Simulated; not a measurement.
## Run report: CH$_{3}$Si (charge +1), single-point calculation

CH$_{3}$Si, charge +1, computed with RKS r2SCAN-D4/def2-TZVPP.

The geometry comes from this level: PBE0-D4/def2-TZVP.

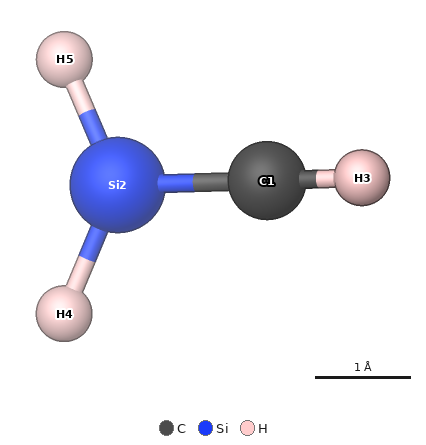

Fig. 1: The structure as given in the input (ball-and-stick view, seen at a tilt; atoms are numbered from 1 in the order of the input).

**Input file**
```yaml
crystal:
  periodic: [false, false, false]
  atoms:
    - {symbol: C, position_ang: [0.540481, -0.637247, -0.018999]}
    - {symbol: Si, position_ang: [-0.437333, 0.704395, -0.424537]}
    - {symbol: H, position_ang: [1.161061, -1.487974, 0.237643]}
    - {symbol: H, position_ang: [-1.804026, 0.358859, -0.856239]}
    - {symbol: H, position_ang: [0.228816, 2.011993, -0.282866]}
basis:
  gaussian: {orbitals: def2-TZVPP}
total_charge: 1
hamiltonian: {xc: r2scan, dispersion: d4}
```

Machine: 2 threads of Arm Neoverse V2, 95 GiB of memory available, shared host.

Launched with:
```bash
dft run in.yaml --threads 2 --pin off --events-out ev --progress --plain --max-ram 4352MiB
```

**Output**
```
Functional definition: r2SCAN
  name "r2SCAN"
  cite "Furness, Kaplan, Ning, Perdew & Sun, J. Phys. Chem. Lett. 11, 8208 (2020) doi:10.1021/acs.jpclett.0c02405"
  cite "Furness, Kaplan, Ning, Perdew & Sun, J. Phys. Chem. Lett. 11, 9248 (2020) doi:10.1021/acs.jpclett.0c03077"
  parent r2scan
  parameter k0 = 0.174
  parameter k1 = 0.065
  parameter a1 = 4.9479
  exchange = r2scan_x(k0 = k0, k1 = k1, a1 = a1)
  correlation = r2scan_c
645 factors; their error is unknown
mean field evaluation 1: about -8936.9114 eV, gradient 6.9e1 eV
mean field evaluation 2: about -8903.2961 eV, gradient 9.9e1 eV
mean field evaluation 4: about -8949.4178 eV, gradient 7.6e0 eV
mean field evaluation 8: about -8949.5632 eV, gradient 2.9e-1 eV
mean field evaluation 16: about -8949.5633 eV, gradient 7.2e-5 eV
mean field -8949.56331634 eV, -328.8903856437 hartree, gradient 7.2e-5 eV, S^2 0.000000; 0 other end points of the search recorded, 0 dependent functions left out
reference -8949.56332690 eV, -328.8903860316 hartree; 11, 11 occupied and 104, 104 virtual orbitals, 645 factors
Total energy: -8949.57357533 eV, -328.8907626547 hartree
```

**Summary**

```csv
quantity,value
outcome,converged
total energy,−8949.5736 eV
mean-field energy,−8949.5633 eV
dispersion energy,−0.0102 eV
SCF solution under orbital rotations,stable
wall time,1.4 s (CPU time 2.4 s)
peak memory,0.29 GiB
```
